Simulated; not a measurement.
# AlH₃ (triplet): correlated methods under varied settings at distance Al1–H3 = 5.046 Å

Aim: run AlH₃ (triplet) at one geometry under a spread of methods and options, and see what each costs and gives.

Computed with an electronic-structure code, Gaussian basis. Level: the settings change from run to run.

14 further runs of the same task are left out: 1 for a mislabelled method, 8 that didn't finish, 5 set aside as unsound or not needed.

## 1. The geometry

The geometry derives from a PBE0/def2-TZVP stationary point (not a proven minimum). One bond is set to the value named and the two fragments are kept rigid.

4 atoms, charge 0, spin multiplicity 3.

Atoms are counted from 1 here; the program's logs count them from 0.

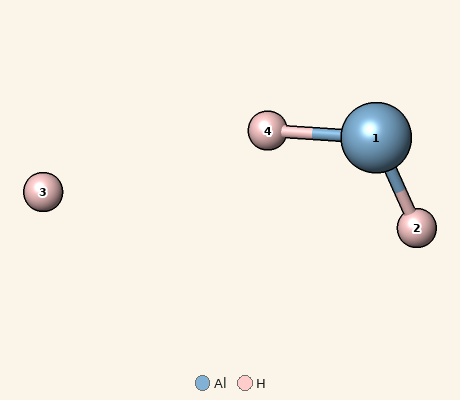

The structure; aluminium light blue, hydrogen pink; atoms are numbered from 1 in the order of the file.

As a file:

```xyz
4
charge 0, multiplicity 3
Al   -0.02456    0.09684   -0.19796
H    -0.02456   -1.34998   -0.85631
H     1.12722   -0.95509    4.60089
H    -0.44521   -0.28734    1.55466
```

## 2. CASSCF(6,5)/6-31G*

Input file in.yaml:

```yaml
crystal:
  periodic: [false, false, false]
  atoms:
    - {symbol: Al, position_ang: [-0.024560, 0.096844, -0.197962]}
    - {symbol: H, position_ang: [-0.024560, -1.349978, -0.856311]}
    - {symbol: H, position_ang: [1.127219, -0.955093, 4.600887]}
    - {symbol: H, position_ang: [-0.445210, -0.287342, 1.554662]}
basis:
  gaussian: {orbitals: "6-31G*"}
magnetization: {spin_polarized: false, initial_magnetization: 2}
correlation: {active_space: {window: {electrons: 6, orbitals: 5}}}
```

Command:

```bash
dft run in.yaml --threads 1 --pin off --events-out ev --progress --plain --max-ram 2393MiB
```

Log:

```text
Functional definition: HF
  name "HF"
  cite "Fock, Z. Phys. 61, 126 (1930) doi:10.1007/BF01340294"
  parent pbe
  exchange = exact_x
  correlation = 0
262 factors; integrals over basis functions are off by at most 6.7e-4 eV
mean field evaluation 1: about -6624.9265 eV, gradient 8.0e0 eV
mean field evaluation 2: about -6624.9290 eV, gradient 8.0e0 eV
mean field evaluation 4: about -6625.7173 eV, gradient 1.0e0 eV
mean field evaluation 8: about -6625.7346 eV, gradient 2.1e-4 eV
mean field -6625.73458477 eV, -243.4912549062 hartree, gradient 2.9e-6 eV, S^2 2.000000; 0 other end points of the search recorded, 0 dependent functions left out
reference -6625.73458477 eV, -243.4912549062 hartree; 9, 7 occupied and 16, 18 virtual orbitals, 262 factors
state -6626.23314699 eV, -243.5095767299 hartree
Total energy: -6626.23314699 eV, -243.5095767299 hartree
```

It took 0.21 s on 1 thread of Arm Neoverse V2, shared host.

From the report: 100 determinants; active occupations 2.00, 1.96, 1.00, 1.00, 0.04.

## 3. CCSDT(Q)/B on UHF/6-31G

Changes to in.yaml since step 2:

```diff
@@ -8,4 +8,6 @@
 basis:
-  gaussian: {orbitals: "6-31G*"}
-magnetization: {spin_polarized: false, initial_magnetization: 2}
-correlation: {active_space: {window: {electrons: 6, orbitals: 5}}}
+  gaussian: {orbitals: 6-31G}
+magnetization: {spin_polarized: true, initial_magnetization: 2}
+hamiltonian: {pseudopotentials: {relativity: scalar}}
+correlation: {method: ccsdt_q_b, electrons: outside_noble_gas}
+scf: {lower_state_search: off}
```

Same command.

Log:

```text
Functional definition: HF
  name "HF"
  cite "Fock, Z. Phys. 61, 126 (1930) doi:10.1007/BF01340294"
  parent pbe
  exchange = exact_x
  correlation = 0
these checks for a lower state are left out or cut short: stability, starts, cluster_reference, orbital_swaps, neighbouring_geometries, increment
389 factors; integrals over basis functions are off by at most 1.2e-7 eV
mean field evaluation 1: about -6635.3727 eV, gradient 6.2e0 eV
mean field evaluation 2: about -6635.3757 eV, gradient 6.2e0 eV
mean field evaluation 4: about -6636.0561 eV, gradient 6.1e-1 eV
mean field evaluation 8: about -6636.0718 eV, gradient 3.5e-3 eV
mean field -6636.07180516 eV, -243.8711407486 hartree, gradient 2.2e-6 eV, S^2 2.004401; 0 other end points of the search recorded, 0 dependent functions left out
5 core orbitals not correlated: weight in the atoms' cores, before any rotation towards them, 1.000 or more for the frozen orbitals, at most 0.000 for the correlated occupied ones
reference -6636.07180516 eV, -243.8711407486 hartree; 4, 2 occupied and 10, 12 virtual orbitals, 389 factors
second order -0.85000429 eV of doubles, -0.00000000 eV of singles
cycle   1  -1.11239726 eV  change   -2.6e-1 eV  update   5.4e-2
cycle   2  -1.30454799 eV  change   -1.9e-1 eV  update   2.8e-2
cycle   3  -1.31717455 eV  change   -1.3e-2 eV  update   7.3e-3
cycle   4  -1.31998847 eV  change   -2.8e-3 eV  update   2.3e-3
cycle   5  -1.31946870 eV  change    5.2e-4 eV  update   1.0e-3
cycle   6  -1.31971364 eV  change   -2.4e-4 eV  update   4.6e-4
cycle   7  -1.31990578 eV  change   -1.9e-4 eV  update   2.0e-4
cycle   8  -1.31977270 eV  change    1.3e-4 eV  update   9.3e-5
cycle   9  -1.31975588 eV  change    1.7e-5 eV  update   4.4e-5
cycle  10  -1.31977774 eV  change   -2.2e-5 eV  update   2.0e-5
cycle  11  -1.31978453 eV  change   -6.8e-6 eV  update   8.7e-6
cycle  12  -1.31978148 eV  change    3.1e-6 eV  update   4.3e-6
cycle  13  -1.31977855 eV  change    2.9e-6 eV  update   2.4e-6
cycle  14  -1.31977901 eV  change   -4.6e-7 eV  update   1.6e-6
cycle  15  -1.31978005 eV  change   -1.0e-6 eV  update   1.1e-6
cycle  16  -1.31978063 eV  change   -5.7e-7 eV  update   7.6e-7
cycle  17  -1.31978023 eV  change    4.0e-7 eV  update   4.6e-7
perturbative correction -0.00018983 eV, -0.0000069762 hartree
Total energy: -6637.39177522 eV, -243.9196487535 hartree
Relativity: scalar
Checks for a lower state left out: stability, starts, cluster_reference, orbital_swaps, neighbouring_geometries, increment
```

It took 0.42 s on 1 thread of Arm Neoverse V2, shared host.

From the report: ⟨S²⟩ of the determinant 2.004 (pure triplet: 2.00); correlation -1.3200 eV; T1 0.016; largest double amplitude 0.05.

## 4. BCCD(T) on UHF/cc-pVDZ

Changes to in.yaml since step 3:

```diff
@@ -8,6 +8,5 @@
 basis:
-  gaussian: {orbitals: 6-31G}
+  gaussian: {orbitals: cc-pVDZ}
 magnetization: {spin_polarized: true, initial_magnetization: 2}
-hamiltonian: {pseudopotentials: {relativity: scalar}}
-correlation: {method: ccsdt_q_b, electrons: outside_noble_gas}
-scf: {lower_state_search: off}
+correlation: {method: bccd_t, electrons: outside_noble_gas}
+scf: {lower_state_search: full}
```

Launched as before.

Log (excerpt; [...] marks lines left out):

```text
Functional definition: HF
  name "HF"
  cite "Fock, Z. Phys. 61, 126 (1930) doi:10.1007/BF01340294"
  parent pbe
[...]
309 factors; integrals over basis functions are off by at most 9.8e-4 eV
[...]
mean field -6626.25103069 eV, -243.5102339437 hartree, gradient 6.0e-6 eV, S^2 2.008364; 4 other end points of the search recorded, 0 dependent functions left out
5 core orbitals not correlated: weight in the atoms' cores, before any rotation towards them, 1.000 or more for the frozen orbitals, at most 0.000 for the correlated occupied ones
reference -6626.25103069 eV, -243.5102339437 hartree; 4, 2 occupied and 24, 26 virtual orbitals, 309 factors
second order -1.52682630 eV of doubles, -0.00000000 eV of singles
cycle   1  -1.90407454 eV  change   -3.8e-1 eV  update   5.4e-2
[...]
cycle  12  -2.08344967 eV  change    3.6e-6 eV  update   3.9e-6
perturbative correction -0.03732604 eV, -0.0013717066 hartree
Total energy: -6628.37180640 eV, -243.5881710135 hartree
```

Run time: 0.45 s. Hardware: 1 thread of Arm Neoverse V2, shared host.

From the report: ⟨S²⟩ of the determinant 2.008 (pure triplet: 2.00); correlation -2.1208 eV; largest double amplitude 0.04.

## 5. CCSD on ROHF/aug-cc-pVDZ

Input file in.yaml:

```yaml
crystal:
  periodic: [false, false, false]
  atoms:
    - {symbol: Al, position_ang: [-0.024560, 0.096844, -0.197962]}
    - {symbol: H, position_ang: [-0.024560, -1.349978, -0.856311]}
    - {symbol: H, position_ang: [1.127219, -0.955093, 4.600887]}
    - {symbol: H, position_ang: [-0.445210, -0.287342, 1.554662]}
basis:
  gaussian: {orbitals: aug-cc-pVDZ, point_charges: [{charge: 0.50, position_ang: [4.868, -0.748, 0.812]}]}
magnetization: {spin_polarized: false, initial_magnetization: 2}
correlation: {method: ccsd, electrons: outside_noble_gas}
output: {forces: true}
```

Same command.

Log (excerpt; [...] marks lines left out):

```text
Functional definition: HF
  name "HF"
  cite "Fock, Z. Phys. 61, 126 (1930) doi:10.1007/BF01340294"
  parent pbe
[...]
522 factors; integrals over basis functions are off by at most 5.4e-4 eV
[...]
mean field -6626.18202386 eV, -243.5076979894 hartree, gradient 2.9e-6 eV, S^2 2.000000; 1 other end points of the search recorded, 0 dependent functions left out
determinant -6626.18202386 eV, -243.5076979894 hartree, with singles and doubles -6628.43431783 eV, -243.5904682660 hartree
determinant -6623.72201026 eV, -243.4172941570 hartree, with singles and doubles -6626.40803463 eV, -243.5160037321 hartree
5 core orbitals not correlated: weight in the atoms' cores, before any rotation towards them, 1.000 or more for the frozen orbitals, at most 0.000 for the correlated occupied ones
reference -6626.18202386 eV, -243.5076979894 hartree; 4, 2 occupied and 45, 47 virtual orbitals, 522 factors
second order -1.63238501 eV of doubles, -0.01730513 eV of singles
cycle   1  -2.23115166 eV  change   -7.9e-2 eV  update   1.7e-2
[...]
cycle  13  -2.24184516 eV  change    4.0e-8 eV  update   7.7e-7
[...]
Total energy: -6628.42386902 eV, -243.5900842793 hartree
Atom 0 at    -0.024560     0.096844    -0.197962 Å, force    -0.595721    -0.657438     2.030926 eV/Å
Atom 1 at    -0.024560    -1.349978    -0.856311 Å, force     0.136759    -0.078825    -0.545235 eV/Å
Atom 2 at     1.127219    -0.955093     4.600887 Å, force     0.000660     0.000500    -0.002406 eV/Å
Atom 3 at    -0.445210    -0.287342     1.554662 Å, force     0.436145     0.750050    -1.498104 eV/Å
Dipole moment:    -0.053594     0.220271    -0.226893 e Å
```

Run time: 2.5 s. Hardware: 1 thread of Arm Neoverse V2, shared host.

From the report: correlation -2.2418 eV; T1 0.024; largest double amplitude 0.03.

## 6. BCCD(T) on ROHF/def2-SVPD

Changes to in.yaml since step 5:

```diff
@@ -8,5 +8,5 @@
 basis:
-  gaussian: {orbitals: aug-cc-pVDZ, point_charges: [{charge: 0.50, position_ang: [4.868, -0.748, 0.812]}]}
+  gaussian: {orbitals: def2-SVPD}
 magnetization: {spin_polarized: false, initial_magnetization: 2}
-correlation: {method: ccsd, electrons: outside_noble_gas}
-output: {forces: true}
+correlation: {method: bccd_t, electrons: outside_noble_gas}
+scf: {lower_state_search: off}
```

Same command.

Log (excerpt; [...] marks lines left out):

```text
Functional definition: HF
  name "HF"
  cite "Fock, Z. Phys. 61, 126 (1930) doi:10.1007/BF01340294"
  parent pbe
[...]
449 factors; integrals over basis functions are off by at most 1.0e-3 eV
[...]
mean field -6624.11751228 eV, -243.4318285881 hartree, gradient 1.4e-6 eV, S^2 2.000000; 0 other end points of the search recorded, 0 dependent functions left out
5 core orbitals not correlated: weight in the atoms' cores, before any rotation towards them, 1.000 or more for the frozen orbitals, at most 0.000 for the correlated occupied ones
reference -6624.11751228 eV, -243.4318285881 hartree; 4, 2 occupied and 39, 41 virtual orbitals, 449 factors
second order -1.62111594 eV of doubles, -0.01585804 eV of singles
cycle   1  -2.02555427 eV  change   -3.9e-1 eV  update   5.5e-2
[...]
cycle  12  -2.20523517 eV  change   -8.8e-8 eV  update   4.6e-6
perturbative correction -0.04141208 eV, -0.0015218658 hartree
Total energy: -6626.36415953 eV, -243.5143913516 hartree
Checks for a lower state left out: stability, starts, cluster_reference, orbital_swaps, neighbouring_geometries, increment
```

It took 0.63 s on 1 thread of Arm Neoverse V2, shared host.

From the report: correlation -2.2466 eV; largest double amplitude 0.04.

## 7. NEVPT2(4,8)/cc-pVDZ

Changes to in.yaml since step 6:

```diff
@@ -8,5 +8,5 @@
 basis:
-  gaussian: {orbitals: def2-SVPD}
+  gaussian: {orbitals: cc-pVDZ}
 magnetization: {spin_polarized: false, initial_magnetization: 2}
-correlation: {method: bccd_t, electrons: outside_noble_gas}
-scf: {lower_state_search: off}
+hamiltonian: {pseudopotentials: {relativity: scalar}}
+correlation: {method: sc_nevpt2, electrons: valence, active_space: {window: {electrons: 4, orbitals: 8}}}
```

The command is unchanged.

Log:

```text
Functional definition: HF
  name "HF"
  cite "Fock, Z. Phys. 61, 126 (1930) doi:10.1007/BF01340294"
  parent pbe
  exchange = exact_x
  correlation = 0
309 factors; integrals over basis functions are off by at most 9.8e-4 eV
mean field evaluation 1: about -6636.0215 eV, gradient 8.1e0 eV
mean field evaluation 2: about -6636.0229 eV, gradient 8.1e0 eV
mean field evaluation 4: about -6636.9277 eV, gradient 1.2e0 eV
mean field evaluation 8: about -6636.9524 eV, gradient 2.4e-4 eV
mean field -6636.95237436 eV, -243.9035010698 hartree, gradient 1.6e-6 eV, S^2 2.000000; 0 other end points of the search recorded, 0 dependent functions left out
reference -6636.95237436 eV, -243.9035010698 hartree; 9, 7 occupied and 24, 26 virtual orbitals, 309 factors
state -6637.85149792 eV, -243.9365432514 hartree
state -6637.85149792 eV, -243.9365432514 hartree; corrected -6638.69507248 eV, -243.9675440446 hartree
Total energy: -6638.69507248 eV, -243.9675440446 hartree
Relativity: scalar
```

It took 2.4 s on 1 thread of Arm Neoverse V2, shared host.

From the report: 784 determinants; active occupations 1.95, 1.00, 1.00, 0.03, 0.01, 0.01, 0.00, 0.00.

## 8. CCSD(T) on UHF/6-31++G**

Input file in.yaml:

```yaml
crystal:
  periodic: [false, false, false]
  atoms:
    - {symbol: Al, position_ang: [-0.024560, 0.096844, -0.197962]}
    - {symbol: H, position_ang: [-0.024560, -1.349978, -0.856311]}
    - {symbol: H, position_ang: [1.127219, -0.955093, 4.600887]}
    - {symbol: H, position_ang: [-0.445210, -0.287342, 1.554662]}
basis:
  gaussian: {orbitals: "6-31++G**"}
magnetization: {spin_polarized: true, initial_magnetization: 2}
correlation: {method: ccsd_t, electrons: valence}
```

The command is unchanged.

Log (excerpt; [...] marks lines left out):

```text
Functional definition: HF
  name "HF"
  cite "Fock, Z. Phys. 61, 126 (1930) doi:10.1007/BF01340294"
  parent pbe
[...]
348 factors; integrals over basis functions are off by at most 1.5e-3 eV
[...]
mean field -6625.85999861 eV, -243.4958637795 hartree, gradient 5.5e-6 eV, S^2 2.006936; 1 other end points of the search recorded, 0 dependent functions left out
determinant -6625.85999861 eV, -243.4958637795 hartree, with singles and doubles -6627.77920485 eV, -243.5663933083 hartree
determinant -6622.65120933 eV, -243.3779429488 hartree, with singles and doubles -6624.10768352 eV, -243.4314673879 hartree
5 core orbitals not correlated: weight in the atoms' cores, before any rotation towards them, 1.000 or more for the frozen orbitals, at most 0.000 for the correlated occupied ones
reference -6625.85999861 eV, -243.4958637795 hartree; 4, 2 occupied and 32, 34 virtual orbitals, 348 factors
second order -1.42258051 eV of doubles, -0.00000000 eV of singles
cycle   1  -1.89423354 eV  change   -1.2e-1 eV  update   1.6e-2
[...]
cycle  10  -1.90312190 eV  change    4.1e-7 eV  update   6.6e-6
perturbative correction -0.03308084 eV, -0.0012156983 hartree
Total energy: -6627.79620134 eV, -243.5670179178 hartree
```

It took 0.51 s on 1 thread of Arm Neoverse V2, shared host.

From the report: ⟨S²⟩ of the determinant 2.007 (pure triplet: 2.00); correlation -1.9362 eV; T1 0.017; largest double amplitude 0.04.

## 9. BCCD(T)/cc-pVDZ

Changes to in.yaml since step 8:

```diff
@@ -8,4 +8,6 @@
 basis:
-  gaussian: {orbitals: "6-31++G**"}
-magnetization: {spin_polarized: true, initial_magnetization: 2}
-correlation: {method: ccsd_t, electrons: valence}
+  gaussian: {orbitals: cc-pVDZ}
+magnetization: {spin_polarized: false, initial_magnetization: 2}
+hamiltonian: {xc: {name: B3LYP}}
+correlation: {method: bccd_t, electrons: all}
+accuracy: high
```

The command is unchanged.

Log (excerpt; [...] marks lines left out):

```text
Functional definition: B3LYP
  name "B3LYP"
  cite "Stephens, Devlin, Chabalowski & Frisch, J. Phys. Chem. 98, 11623 (1994) doi:10.1021/j100096a001"
  cite "Becke, Phys. Rev. A 38, 3098 (1988) doi:10.1103/PhysRevA.38.3098"
  cite "Lee, Yang & Parr, Phys. Rev. B 37, 785 (1988) doi:10.1103/PhysRevB.37.785"
  cite "Vosko, Wilk & Nusair, Can. J. Phys. 58, 1200 (1980) doi:10.1139/p80-159"
[...]
633 factors; integrals over basis functions are off by at most 3.7e-9 eV
[...]
mean field -6641.44723522 eV, -244.0686841598 hartree, gradient 9.2e-8 eV, S^2 2.000000; 0 other end points of the search recorded, 0 dependent functions left out
reference -6625.99785193 eV, -243.5009297957 hartree; 9, 7 occupied and 24, 26 virtual orbitals, 633 factors
second order -1.79777763 eV of doubles, -0.17202988 eV of singles
cycle   1  -2.31441027 eV  change   -3.5e-1 eV  update   4.8e-2
[...]
cycle  25  -2.46095677 eV  change  -9.1e-11 eV  update  8.9e-10
perturbative correction -0.04136754 eV, -0.0015202291 hartree
Total energy: -6628.50017624 eV, -243.5928885179 hartree
```

It took 3.2 s on 1 thread of Arm Neoverse V2, shared host.

From the report: correlation -2.5023 eV; largest double amplitude 0.04.

## 10. The runs in one table

Where basis and cores are those of an earlier FCI/cc-pVDZ run (-6628.3876 eV), and the state is the same kind, the miss against it is given.

```
                                           level         correlated  functions  energy (eV)  from FCI (meV)    time
                              CASSCF(6,5)/6-31G*                            25   -6626.2331                  0.21 s
        CCSDT(Q)/B on UHF/6-31G (relativity set)  outside noble gas         19   -6637.3918                  0.42 s
                          BCCD(T) on UHF/cc-pVDZ  outside noble gas         33   -6628.3718            15.8  0.45 s
CCSD on ROHF/aug-cc-pVDZ (beside a point charge)  outside noble gas         54   -6628.4239                   2.5 s
                       BCCD(T) on ROHF/def2-SVPD  outside noble gas         48   -6626.3642                  0.63 s
            NEVPT2(4,8)/cc-pVDZ (relativity set)            valence         33   -6638.6951                   2.4 s
                        CCSD(T) on UHF/6-31++G**            valence         41   -6627.7962                  0.51 s
             BCCD(T)/cc-pVDZ (on B3LYP orbitals)                all         33   -6628.5002                   3.2 s
```

## 11. Outcome

| quantity | value |
| --- | --- |
| runs | 8 |
| quickest | CASSCF(6,5)/6-31G*, 0.21 s |
| slowest | BCCD(T)/cc-pVDZ (on B3LYP orbitals), 3.2 s |

What this shows: Total energies in different bases, with other cores or another treatment of relativity can't be set against each other. BCCD(T)/cc-pVDZ (on B3LYP orbitals) took 15 times as long as CASSCF(6,5)/6-31G*; the jobs differ in more than the method.
